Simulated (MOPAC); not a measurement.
# C8H10 (p-xylene) at PM6-DH+

What is the adiabatic ionisation energy of C8H10 (p-xylene) at PM6-DH+? 

Program for the calculation: MOPAC 23.2.5.

2 further runs of the same task are left out: 2 set aside as unsound or not needed.

**The experiment to reproduce.**

CRC Handbook of Chemistry and Physics quotes, for the gas at 298.15 K: heat of formation 4.3 kcal/mol.

The results are compared with them further down.

## 1. The molecule

C8H10: 18 atoms, total charge 0, spin state singlet. SMILES: `Cc1ccc(C)cc1`. All atoms were displaced at random from a relaxed shape. The run starts from this shape.

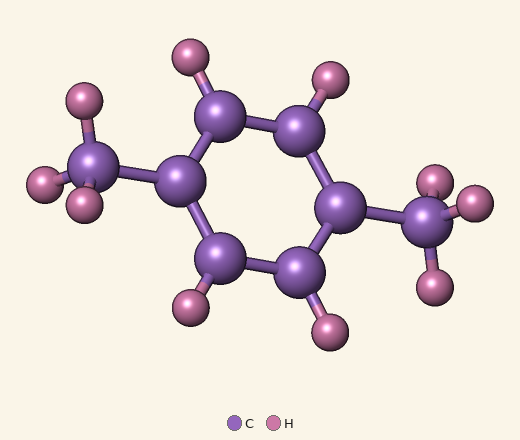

Viewed from a chosen angle; carbon purple, hydrogen pink.

## 2. A structure relaxation at PM6-DH+

calc.mop reads:

```
PM6-DH+ GNORM=0.02 GRADIENTS CYCLES=300 PRECISE SINGLET EF DISP AUX(PRECISION=6) THREADS=1
p-xylene, PM6-DH+

C      1.643465    -2.305017    -0.672326
C      0.794457    -1.114439    -0.341974
C      1.194677     0.177952    -0.627567
C      0.435389     1.287067    -0.295751
C     -0.784054     1.106198     0.336490
C     -1.643517     2.301786     0.678110
C     -1.208342    -0.175080     0.639521
C     -0.438584    -1.281620     0.301096
H      2.328247    -2.511785     0.143165
H      2.238726    -2.097563    -1.561798
H      1.022896    -3.160989    -0.831564
H      2.161543     0.316208    -1.150797
H      0.773530     2.252673    -0.550155
H     -2.321853     2.516889    -0.158042
H     -1.028177     3.182332     0.864435
H     -2.230554     2.109819     1.549473
H     -2.131446    -0.318885     1.143920
H     -0.775470    -2.265016     0.571311
```

On the command line:

```
mopac calc.mop
```

calc.out:

```text
MOPAC v23.2.5
PM6-DH+ CALCULATION RESULTS
[...]
 *  GNORM      - EXIT WHEN GRADIENT NORM DROPS BELOW 0.020
[...]
           Empirical Formula: C8 H10  =    18 atoms
      MOLECULAR POINT GROUP   :   C2h
[...]
 CYCLE:     1 TIME:   0.008 TIME LEFT:  2.00D  GRAD.:    80.204 HEAT:  6.291431
[...]
 CYCLE:    41 TIME:   0.004 TIME LEFT:  2.00D  GRAD.:     0.018 HEAT:  3.139335
[...]
     SCF FIELD WAS ACHIEVED
[...]
                              SUM =          3.13933 KCAL/MOL = FINAL HEAT OF FORMATION
          TOTAL ENERGY            =      -1115.75666 EV
          ELECTRONIC ENERGY       =      -5417.57247 EV
          CORE-CORE REPULSION     =       4301.81581 EV
          COSMO AREA              =        157.89 SQUARE ANGSTROMS
          COSMO VOLUME            =        152.09 CUBIC ANGSTROMS
          GRADIENT NORM           =          0.01804          =       0.00425 PER ATOM
          IONIZATION POTENTIAL    =          8.878979 EV
          HOMO LUMO ENERGIES (EV) =         -8.879  0.511
          NO. OF FILLED LEVELS    =         21
          MOLECULAR WEIGHT        =        106.1670         POINT GROUP:  C2h
[...]
                             CARTESIAN COORDINATES
   1    C        1.640023580    -2.296987112    -0.674122627
   2    C        0.792148695    -1.114384678    -0.332533033
   3    C        1.225780472     0.183734077    -0.644251887
   4    C        0.440687716     1.288728108    -0.312945683
   5    C       -0.791296868     1.115075675     0.336944476
   6    C       -1.639508956     2.297609601     0.677941420
   7    C       -1.224814943    -0.183025241     0.648845277
   8    C       -0.439688499    -1.288016356     0.317608064
   9    H        2.330585579    -2.530553808     0.149629553
  10    H        2.249824463    -2.126111859    -1.570903956
  11    H        1.041224394    -3.197862827    -0.861499096
  12    H        2.179468259     0.332122493    -1.146594313
  13    H        0.787627209     2.289589066    -0.561537962
[...]
              NET ATOMIC CHARGES AND DIPOLE CONTRIBUTIONS
  ATOM NO.   TYPE          CHARGE      No. of ELECS.   s-Pop       p-Pop
    1          C          -0.494812        4.4948     1.08152     3.41329
    2          C           0.080105        3.9199     1.08377     2.83612
    3          C          -0.185218        4.1852     1.10743     3.07779
    4          C          -0.185185        4.1852     1.10743     3.07776
    5          C           0.080108        3.9199     1.08377     2.83612
    6          C          -0.494810        4.4948     1.08152     3.41329
    7          C          -0.185207        4.1852     1.10743     3.07778
    8          C          -0.185180        4.1852     1.10743     3.07775
    9          H           0.166111        0.8339     0.83389
   10          H           0.161670        0.8383     0.83833
   11          H           0.161611        0.8384     0.83839
   12          H           0.147860        0.8521     0.85214
[...]
 DIPOLE           X         Y         Z       TOTAL
 POINT-CHG.     0.000     0.000    -0.001     0.001
 HYBRID         0.000     0.000    -0.000     0.000
 SUM            0.000     0.000    -0.001     0.001
[...]
 * JOB ENDED NORMALLY *
[...]
```

It took 0.22 s on 1 thread of Arm Neoverse V2, shared host.

The path in brief:

| step | energy from the first frame kept (eV) | largest force (eV/Å) |
| --- | --- | --- |
| 0 | 0.0000 | 1.8118 |
| 2 | -0.0672 | 1.5287 |
| 4 | -0.1242 | 0.7270 |
| 6 | -0.1336 | 0.1826 |
| 8 | -0.1352 | 0.1090 |
| 10 | -0.1358 | 0.1502 |
| 12 | -0.1364 | 0.0363 |
| 14 | -0.1366 | 0.0342 |
| 16 | -0.1366 | 0.0237 |
| 18 | -0.1367 | 0.0063 |
| 20 | -0.1367 | 0.0089 |
| 22 | -0.1367 | 0.0025 |
| 24 | -0.1367 | 0.0038 |
| 26 | -0.1367 | 0.0015 |
| 28 | -0.1367 | 0.0012 |
| 30 | -0.1367 | 0.0007 |
| 32 | -0.1367 | 0.0009 |
| 34 | -0.1367 | 0.0004 |
| 36 | -0.1367 | 0.0005 |
| 38 | -0.1367 | 0.0004 |
| 40 | -0.1367 | 0.0004 |

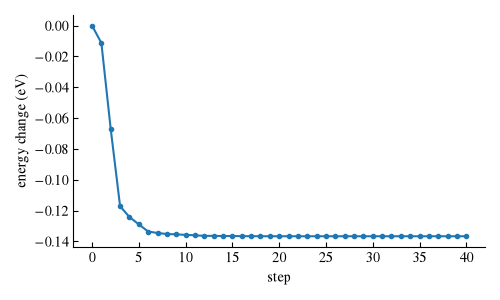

Energy along the run.

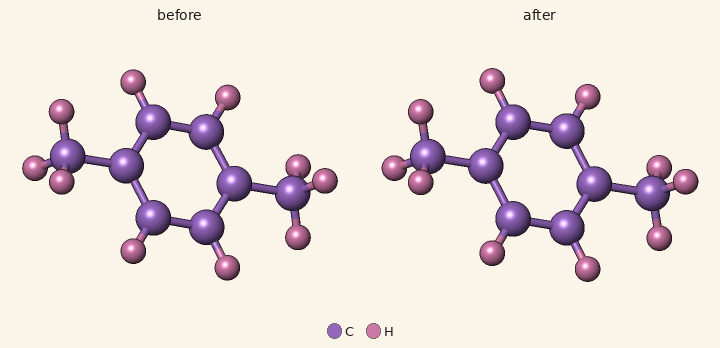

Before and after, at one scale.

After the run. Some bond lengths: C1–C2 1.495 Å, C2–C3 1.404 Å, C3–C4 1.395 Å, C4–C5 1.404 Å, C5–C6 1.495 Å, C5–C7 1.404 Å, C2–C8 1.404 Å, C7–C8 1.395 Å, C1–H9 1.100 Å, C1–H10 1.098 Å, C1–H11 1.098 Å, C3–H12 1.088 Å, C4–H13 1.088 Å, C6–H14 1.100 Å, C6–H15 1.098 Å, C6–H16 1.098 Å. Some angles: C1–C2–C3 120.4°, C1–C2–C8 120.4°, C3–C2–C8 119.2°, C2–C3–C4 120.4°, C3–C4–C5 120.4°, C4–C5–C6 120.4°, C4–C5–C7 119.2°, C6–C5–C7 120.4°, C5–C7–C8 120.4°, C2–C8–C7 120.4°.

## 3. The doublet cation: a geometry optimisation at PM6-DH+

calc.mop reads:

```
PM6-DH+ DISP CHARGE=1 CYCLES=300 DOUBLET UHF GNORM=0.05 AUX(PRECISION=6) T=10M THREADS=1
C8H10

C 1.640024 1 -2.296987 1 -0.674123 1
C 0.792149 1 -1.114385 1 -0.332533 1
C 1.225780 1 0.183734 1 -0.644252 1
C 0.440688 1 1.288728 1 -0.312946 1
C -0.791297 1 1.115076 1 0.336944 1
C -1.639509 1 2.297610 1 0.677941 1
C -1.224815 1 -0.183025 1 0.648845 1
C -0.439688 1 -1.288016 1 0.317608 1
H 2.330586 1 -2.530554 1 0.149630 1
H 2.249824 1 -2.126112 1 -1.570904 1
H 1.041224 1 -3.197863 1 -0.861499 1
H 2.179468 1 0.332122 1 -1.146594 1
H 0.787627 1 2.289589 1 -0.561538 1
H -2.326385 1 2.533830 1 -0.148142 1
H -1.040670 1 3.197460 1 0.870013 1
H -2.253245 1 2.125181 1 1.571729 1
H -2.178459 1 -0.331421 1 1.151253 1
H -0.786498 1 -2.288871 1 0.566391 1
```

On the command line:

```
mopac calc.mop
```

calc.out, shortened:

```text
MOPAC v23.2.5
PM6-DH+ CALCULATION RESULTS
[...]
 *  GNORM      - EXIT WHEN GRADIENT NORM DROPS BELOW 0.050
[...]
           Empirical Formula: C8 H10  =    18 atoms
      MOLECULAR POINT GROUP   :   C2h
[...]
 CYCLE:     1 TIME:   0.008 TIME LEFT: 10.00M  GRAD.:   147.479 HEAT:  197.9229
[...]
 CYCLE:    32 TIME:   0.004 TIME LEFT: 10.00M  GRAD.:     0.044 HEAT:  192.7874
[...]
     SCF FIELD WAS ACHIEVED
[...]
                              SUM =        192.78743 KCAL/MOL = FINAL HEAT OF FORMATION
          TOTAL ENERGY            =      -1107.53160 EV
          ELECTRONIC ENERGY       =      -5390.85617 EV
          CORE-CORE REPULSION     =       4283.32457 EV
          COSMO AREA              =        157.79 SQUARE ANGSTROMS
          COSMO VOLUME            =        151.85 CUBIC ANGSTROMS
          GRADIENT NORM           =          0.04418          =       0.01041 PER ATOM
          IONIZATION POTENTIAL    =         14.439023 EV
          ALPHA SOMO LUMO (EV)    =        -14.439 -5.679
          BETA  SOMO LUMO (EV)    =        -15.409 -7.545
          NO. OF ALPHA ELECTRONS  =         21
          NO. OF BETA  ELECTRONS  =         20
          MOLECULAR WEIGHT        =        106.1670         POINT GROUP:  C2h
[...]
                             CARTESIAN COORDINATES
[...]
              NET ATOMIC CHARGES AND DIPOLE CONTRIBUTIONS
  ATOM NO.   TYPE          CHARGE      No. of ELECS.   s-Pop       p-Pop
    1          C          -0.577099        4.5771     1.08943     3.48767
    2          C           0.317490        3.6825     1.12569     2.55682
    3          C          -0.163922        4.1639     1.12881     3.03511
    4          C          -0.164073        4.1641     1.12877     3.03530
    5          C           0.317554        3.6824     1.12566     2.55678
    6          C          -0.577079        4.5771     1.08943     3.48765
    7          C          -0.163997        4.1640     1.12880     3.03520
    8          C          -0.163911        4.1639     1.12878     3.03513
    9          H           0.237241        0.7628     0.76276
   10          H           0.219635        0.7804     0.78036
   11          H           0.219403        0.7806     0.78060
   12          H           0.205609        0.7944     0.79439
[...]
                    (S**2)  =    0.784512
[...]
 * JOB ENDED NORMALLY *
[...]
```

Wall time 0.2 s (1 thread of Arm Neoverse V2, shared host).

Steps, from the record of the run:

| step | energy from the first frame kept (eV) | largest force (eV/Å) |
| --- | --- | --- |
| 0 | 0.0000 | 2.4831 |
| 2 | -0.1531 | 1.3043 |
| 4 | -0.2170 | 0.2671 |
| 6 | -0.2217 | 0.0522 |
| 8 | -0.2223 | 0.0661 |
| 10 | -0.2226 | 0.0244 |
| 12 | -0.2226 | 0.0116 |
| 14 | -0.2227 | 0.0203 |
| 16 | -0.2227 | 0.0067 |
| 18 | -0.2227 | 0.0068 |
| 20 | -0.2227 | 0.0052 |
| 22 | -0.2227 | 0.0027 |
| 24 | -0.2227 | 0.0024 |
| 26 | -0.2227 | 0.0020 |
| 28 | -0.2227 | 0.0013 |
| 30 | -0.2227 | 0.0011 |
| 31 | -0.2227 | 0.0008 |

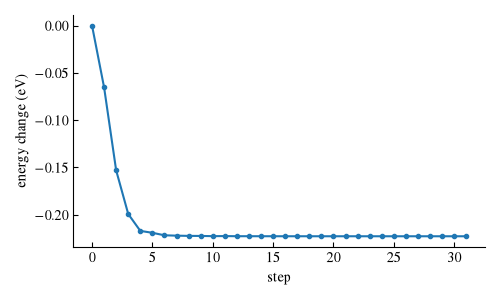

Energy along the run.

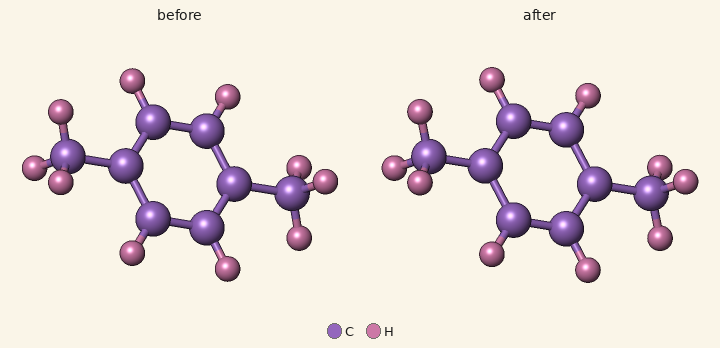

Before and after, at one scale.

After the run. Some bond lengths: C1–C2 1.460 Å, C2–C3 1.442 Å, C3–C4 1.367 Å, C4–C5 1.442 Å, C5–C6 1.460 Å, C5–C7 1.442 Å, C2–C8 1.442 Å, C7–C8 1.367 Å, C1–H9 1.116 Å, C1–H10 1.108 Å, C1–H11 1.108 Å, C3–H12 1.100 Å, C4–H13 1.100 Å, C6–H14 1.116 Å, C6–H15 1.108 Å, C6–H16 1.108 Å. Some angles: C1–C2–C3 120.7°, C1–C2–C8 120.8°, C3–C2–C8 118.5°, C2–C3–C4 120.7°, C3–C4–C5 120.8°, C4–C5–C6 120.8°, C4–C5–C7 118.5°, C6–C5–C7 120.7°, C5–C7–C8 120.8°, C2–C8–C7 120.7°.

## 4. Outcome

At PM6-DH+:

| quantity | value |
| --- | --- |
| run 1, PM6-DH+: total energy at the end | -41.00330 Eh |
| run 1, PM6-DH+: dipole moment | 0.00 D |
| run 1, PM6-DH+: HOMO energy | -8.88 eV |
| run 1, PM6-DH+: LUMO energy | 0.51 eV |
| run 1, PM6-DH+: HOMO–LUMO gap | 9.39 eV |
| run 1, PM6-DH+: dispersion energy | -6.46 kJ/mol |
| run 1, PM6-DH+: heat of formation | 3.1 kcal/mol |
| doublet cation: total energy at the end | -40.70104 Eh |
| doublet cation: HOMO energy (over α and β) | -14.44 eV |
| doublet cation: LUMO energy (over α and β) | -7.54 eV |
| doublet cation: dispersion energy | -6.57 kJ/mol |
| doublet cation: heat of formation | 192.8 kcal/mol |
| doublet cation: ⟨S²⟩ | 0.785 |
| adiabatic ionisation energy (to the doublet cation, no zero-point term) | 8.224 eV |

What this shows: The adiabatic ionisation energy (to the doublet cation, no zero-point term) is 8.22 eV (190 kcal/mol). The optimisation (run 1, PM6-DH+) took 40 steps and changed the energy by -0.137 eV. The measured heat of formation at 298 K is 4.3 kcal/mol (CRC Handbook of Chemistry and Physics); the method is off by -1.2 kcal/mol. The optimisation (doublet cation) took 31 steps and changed the energy by -0.223 eV.
